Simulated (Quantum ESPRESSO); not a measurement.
## SmCrO3: parallel and opposed starts: start 1: ferro ++

Quantum ESPRESSO 7.5; PBE; plane waves with SSSP 1.3 efficiency PBE potentials, no spin-orbit coupling.

The signs are those of the starting moments on the seeded atoms, the atoms that are given a moment.

Contents of pw.in:

```
&CONTROL
  calculation = 'scf'
  prefix = 'pwscf'
  outdir = './tmp'
  pseudo_dir = './pseudo'
  disk_io = 'nowf'
/
&SYSTEM
  ibrav = 0
  celldm(1) = 8
  nat = 5
  ntyp = 3
  ecutwfc = 55
  ecutrho = 440
  nbnd = 37
  occupations = 'smearing'
  smearing = 'fd'
  degauss = 0.00734986
  nspin = 2
  starting_magnetization(1) = 0.3125
  starting_magnetization(2) = 0.2143
  starting_magnetization(3) = 0
/
&ELECTRONS
  conv_thr = 1d-08
  electron_maxstep = 150
  mixing_beta = 0.3
/
ATOMIC_SPECIES
Sm    150.3600 Sm.paw.z_16.atompaw.wentzcovitch.v1.2.upf
Cr     51.9961 cr_pbe_v1.5.uspp.F.UPF
O      15.9990 O.pbe-n-kjpaw_psl.0.1.UPF
CELL_PARAMETERS alat
   0.9117928551319    0.0000000000000    0.0000000000000
   0.0000000000000    0.9117928551319    0.0000000000000
   0.0000000000000    0.0000000000000    0.9117928551319
ATOMIC_POSITIONS crystal
Sm      0.0000000000    0.0000000000    0.0000000000
Cr      0.5000000000    0.5000000000    0.5000000000
O       0.5000000000    0.5000000000    0.0000000000
O       0.0000000000    0.5000000000    0.5000000000
O       0.5000000000    0.0000000000    0.5000000000
K_POINTS automatic
6 6 6 0 0 0
```

Started as:

```bash
OMP_NUM_THREADS=1 mpirun -n 2 pw.x -nk 2 -in pw.in > pw.out
```

**Question.** What does this run give for the spin moment in the atom's sphere?

The site moments add up to 7.37 μB, near the cell's 8.00 μB; the rest lies between the atoms. Symmetry leaves 3 kinds of site among the 5 atoms, and equivalent atoms carry values of equal size.

Spin moment in the atom's sphere by atom:

```tsv
atom	spin moment in the atom's sphere (μB)
Sm1	5.37
Cr2	2.02
O3	-0.01
O4	-0.01
O5	-0.01
```

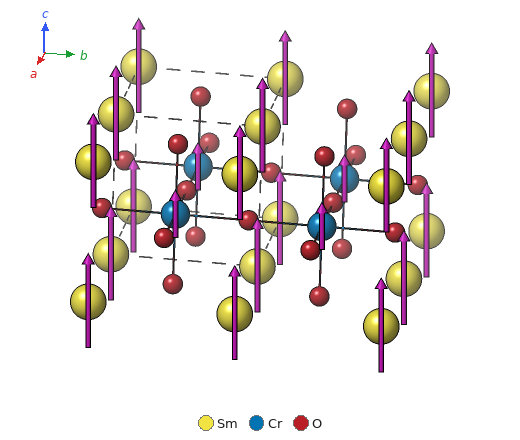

Spin moment in the atom's sphere as arrows, the longest 5.37 μB. Up and down stand for the sign. Arrows give size and sign along the axis of quantisation, drawn up and down the page. Each arrow also spans its atom, so small moments look longer than they are. 2×2×1 cells are drawn. Some periodic images of atoms are drawn too.

Numbers from this step:

| Item | Value |
| --- | --- |
| magnetization | 7.999 μB |
| absolute magnetization | 8.133 μB |
| final state | ferromagnetic |

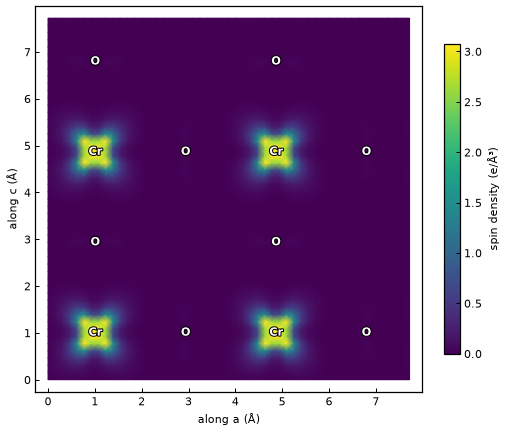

Spin density in the ac plane at fractional y = 0.500, with atoms of Cr and O within 0.2 Å of it. The map starts off the cell's origin, so that atoms lie inside it.

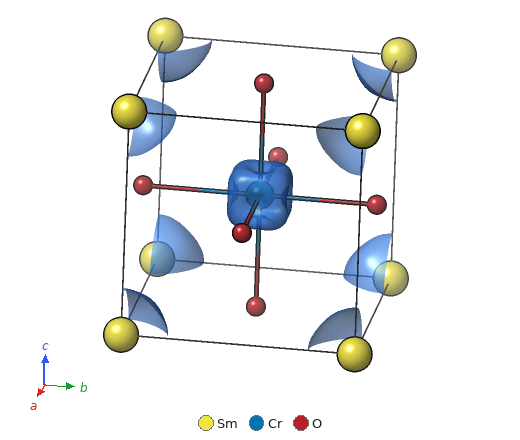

Surface of spin density = 0.8 e/Å³, which holds about 70 % of the integral of its size.

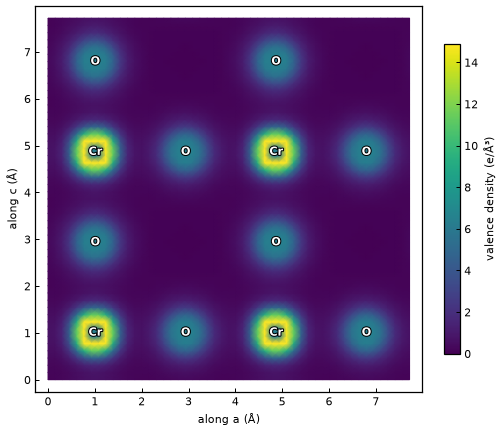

Valence density in the ac plane at fractional y = 0.500, with atoms of Cr and O within 0.2 Å of it. It is the smooth field of the valence electrons, not physical close to the nuclei.

Wall times in the study that this comes from, which may hold more runs than are used here (SmCrO3, 5 atoms, k-mesh 6×6×6, cutoff 748.3 eV), all on 2 MPI ranks of AMD EPYC 9R45 (Zen 5), shared host:

| program | run | level | runs | wall time |
| --- | --- | --- | --- | --- |
| Quantum ESPRESSO's pw.x | SCF | PBE, spin-polarised | 3 | 43 to 47 s each |
| Quantum ESPRESSO's pw.x | SCF | PBE | 1 | 39 s |
| Quantum ESPRESSO's projwfc.x | projections | PBE, spin-polarised | 1 | 2.6 s |

Each time is that of one step. Some steps read the files of earlier runs, which need not all be listed here.

[Logs and program files are shortened in this print: banners, set-up blocks, solver, clock and traceback lines can be left out without a mark of their own.]

[Logs are printed without paths, hosts, clocks, repeated set-up lines and the standing remarks that a program may print on its own settings, such as how far it seeks lower states.]

[Hosts, paths, dates, database ids (printed as entryN), source tags and the programs' standing remarks are cut or masked in the printed files.]

[Where a cell is said to come from a database of computed structures, the database is the Materials Project.]
